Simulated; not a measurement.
# Single-point calculation of ZrAl$_{3}$

The run: single-point calculation of ZrAl$_{3}$ (I4/mmm, 4 atoms in the cell). Method and program: DFT PBEsol, scalar-relativistic, plane waves, PAW, no spin polarisation.

The structure derives from a Materials Project entry. Figures and captions count atoms from 1; the log counts them from 0 in places.

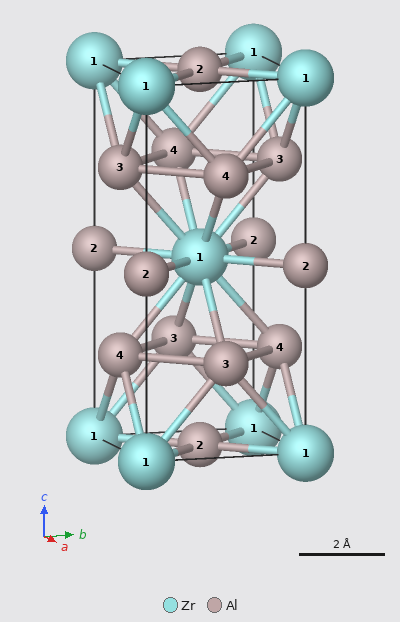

**Figure 1.** The structure (ball-and-stick view of the cell 2 times as large as that of the calculation, set on its symmetry axes, seen slightly off an axis; atoms are numbered from 1 in the order of the input).

## Key numbers

```json
{"quantity": "outcome", "value": "converged"}
{"quantity": "space group (tolerance 0.01 Å)", "value": "I4/mmm (139)"}
{"quantity": "electrons treated", "value": "21"}
{"quantity": "free energy", "value": "−5704.1740 eV"}
{"quantity": "Fermi energy", "value": "9.740 eV"}
{"quantity": "gap on the k-point mesh", "value": "none (metallic)"}
{"quantity": "pressure", "value": "−0.95 GPa"}
{"quantity": "largest force (length of the vector)", "value": "under 0.001 eV/Å"}
{"quantity": "hardware", "value": "1 thread of Arm Neoverse N1, 16 GiB of memory available, shared host"}
{"quantity": "wall time", "value": "4.1 s"}
{"quantity": "peak memory", "value": "0.34 GiB"}
```

## The input
```yaml
crystal:
  lattice:
    - [-1.972251925, 1.972251925, 4.48093564]
    - [1.972251925, -1.972251925, 4.48093564]
    - [1.972251925, 1.972251925, -4.48093564]
  atoms:
    - { symbol: Zr, position: [0.0, 0.0, 0.0] }
    - { symbol: Al, position: [0.5, 0.5, 0.0] }
    - { symbol: Al, position: [0.75, 0.25, 0.5] }
    - { symbol: Al, position: [0.25, 0.75, 0.5] }
basis:
  ecutwfc: 420
kpoints:
  mp_grid: { grid: [6, 6, 6] }
hamiltonian:
  xc: pbesol
scf:
  occupations: { method: gaussian, width: 0.1 }
output:
  forces: true
  stress: true
  eigenvalues: true
```

Launched with:
```bash
dft run input.yaml --threads 1 --pin off --max-ram 2560MiB --backend cpu --events-out ev --progress --plain --runs-dir out
```

## Output
```
Engine: dft, aarch64-unknown-linux-gnu
Pseudopotentials: kind: paw
Pseudopotential: Zr, paw, valence charge 12, recommended cutoff 420 eV (normal), Zr.paw
Pseudopotential: Al, paw, valence charge 3, recommended cutoff 420 eV (normal), Al.paw
Functional definition: PBEsol
  exchange = pbesol_x
  correlation = pbesol_c
Crystal: 4 atoms, lattice volume = 69.719 Å³
Basis set: ecut = 420 eV, 1371 PW (Γ), exchange–correlation on 72×72×72 points (8 copies of the dense FFT grid, shifted against one another)
Bands: 15, of which v1, the nominal top of the filled ones, is band 11 counted from 1 (10 counted from 0)
Symmetry: 16 space group operations
Space group: I4/mmm (ITA 139), of the structure as read, at distance tolerance 4.1e-5 Å
k-points: 30 of 216
Non-local potential: Zr, projectors of the file, l = 0: 3, l = 1: 2, l = 2: 2, l = 3: 2
Non-local potential: Al, projectors of the file, l = 0: 2, l = 1: 2, l = 2: 1
PAW form: soft (Blöchl's): semilocal exchange-correlation on the pseudo side does not see the compensation charge
PAW frozen core: Zr, regenerated for the run's functional, and the local potential with it (the file was generated under x = pbe(κ = 0.804, μ = 0.2195149727645171), c = pbe(β = 0.06672455060314922))
PAW frozen core: Al, regenerated for the run's functional, and the local potential with it (the file was generated under x = pbe(κ = 0.804, μ = 0.2195149727645171), c = pbe(β = 0.06672455060314922))
PAW one-centre angular grid: Zr, 590 points (default); XC on 64 Gauss nodes
PAW one-centre angular grid: Al, 110 points (default); XC on 64 Gauss nodes
Initial density: superposition of atomic densities (neutral atoms: chi_scale 0, normalization atom), corrected by the library's trained network
Initial wavefunctions: pseudopotential atomic-orbital guess
Functional: x = pbesol(κ = 0.804, μ = 0.12345679012345678), c = pbesol(β = 0.046)
SCF iter   1: F=—  HF=-5704.177262 eV  |F-HF|=—  |Δ(HF+E_count)|=         —  Δρ=3.70e-3  dr2=1.18e-2  ethr=1.77e-3  ⟨swp⟩=5.5  Hψ=2634  notcnv=0
preconditioner: auto → Kerker (q_TF=auto, 2.234 Å⁻¹)  [metal: Δε(μ)=0.051 eV  Ē_g=5.830 eV  σ=0.100 eV  W_gap=0.27  n_scr=10 (ndim 8)  ℏωp=16.0 eV  f_vac=0.000  D(μ)=0.89/eV (n_scr^D=2)]
SCF iter   2: F=—  HF=-5704.174617 eV  |F-HF|=—  |Δ(HF+E_count)|=   2.65e-3  Δρ=1.86e-3  dr2=2.28e-3  ethr=5.64e-5  ⟨swp⟩=1.0  Hψ=690  notcnv=0
SCF iter   3: F=—  HF=-5704.174076 eV  |F-HF|=—  |Δ(HF+E_count)|=   5.41e-4  Δρ=4.71e-4  dr2=1.65e-4  ethr=1.09e-5  ⟨swp⟩=2.3  Hψ=588  notcnv=0
SCF iter   4: F=—  HF=-5704.174034 eV  |F-HF|=—  |Δ(HF+E_count)|=   4.20e-5  Δρ=5.43e-5  dr2=1.60e-6  ethr=7.87e-7  ⟨swp⟩=2.3  Hψ=701  notcnv=0
SCF iter   5: F=—  HF=-5704.174028 eV  |F-HF|=—  |Δ(HF+E_count)|=   5.74e-6  Δρ=7.73e-6  dr2=3.64e-8  ethr=7.60e-9  ⟨swp⟩=2.3  Hψ=673  notcnv=0
SCF iter   6: F=-5704.174028 eV  HF=-5704.174028 eV  |F-HF|=1.30e-9  |Δ(HF+E_count)|=   4.82e-9  Δρ=2.07e-6  dr2=3.00e-9  ethr=1.73e-10  ⟨swp⟩=3.2  Hψ=1619  notcnv=0
SCF 1 converged in 6 iterations: F = -5704.174028 eV  dr2 = 3.00e-9
  greatest PAW one-centre occupation: 0.996 electrons in one spin orbital (limit 2), on the Zr atom at site 0 (counted from 0), in its partial waves of l = 0
SCF converged after 6 iterations
Free energy (F): -5704.174028 eV
Harris-Foulkes:  -5704.174028 eV  (|F-HF|=1.30e-9)
Internal energy: -5704.169416 eV  (E = F + TS)
E sigma→0 (E₀):  -5704.171722 eV
Entropy (-TS):   -0.004611 eV (-1.153 meV/atom)
Fermi energy:    9.740441 eV
--- Per-component energies (eV) ---
  E_band       = -91.044456
  E_kinetic    = 403.741435
  E_local      = -871.619835  (includes V_loc(G=0)·N_el)
  E_nonlocal   = 113.431071
  E_hartree    = 317.877898
  E_xc         = -279.783955
  E_vxc        = -279.303728  (∫ρ·V_xc dr)
  E_paw        = -4264.876846  (= ΣΔE_a)
  E_vpaw       = -93.048079  (= ΣTr[D̂ρ^β])
  E_aug_tail   = 0.000016  (compensation charges beyond the density's cutoff)
  E_ewald      = -1123.162340
  E_core_change = 0.223138  (= ΣΔE_core)
  E_smearing   = -0.004611  (= −TS)
  E_closure    = -0.000000  (closes the sum)
  Σ components = -5704.174028   (vs F -5704.174028, Δ=0.00e0)
--- Forces (eV/Å), atoms counted from 1 ---
  atom   1  Zr     0.00000000     0.00000000     0.00000000
  atom   2  Al     0.00000000     0.00000000    -0.00000000
  atom   3  Al     0.00000000    -0.00000000     0.00000000
  atom   4  Al     0.00000000     0.00000000     0.00000000
  max |Σ_I F_I| component: 1.73e-18 eV/Å
--- Stress (GPa, compression-positive) ---
       -1.083520       0.000000       0.000000
        0.000000      -1.083520      -0.000000
        0.000000       0.000000      -0.692997
  P = ⅓ Tr σ = -0.9533 GPa (-9.533 kbar)
--- Band table (eV; the first three rows and the last of 30) ---
  k-point 0: bands = ["-38.3098", "-16.4583", "-16.4583", "-16.4041", "0.2904", "6.4739", "7.4634", "8.0305", "8.4466", "8.4466", "11.0154", "11.4450", "11.7725", "11.7725", "12.4570"]
  k-point 1: bands = ["-38.3079", "-16.4811", "-16.4775", "-16.4006", "0.8678", "6.8556", "6.9647", "7.0922", "7.8655", "8.8096", "8.9588", "12.3152", "12.4921", "12.5842", "13.4279"]
  k-point 2: bands = ["-38.3041", "-16.5208", "-16.5158", "-16.3936", "2.4350", "5.7116", "6.3181", "6.4680", "7.7648", "8.2983", "8.7693", "11.2262", "12.7087", "13.0523", "13.6153"]
  k-point 29: bands = ["-38.3096", "-16.4593", "-16.4593", "-16.4163", "1.9323", "2.5804", "7.4039", "9.1691", "9.1691", "9.5433", "10.7272", "10.7272", "11.1927", "13.4218", "14.9489"]
```
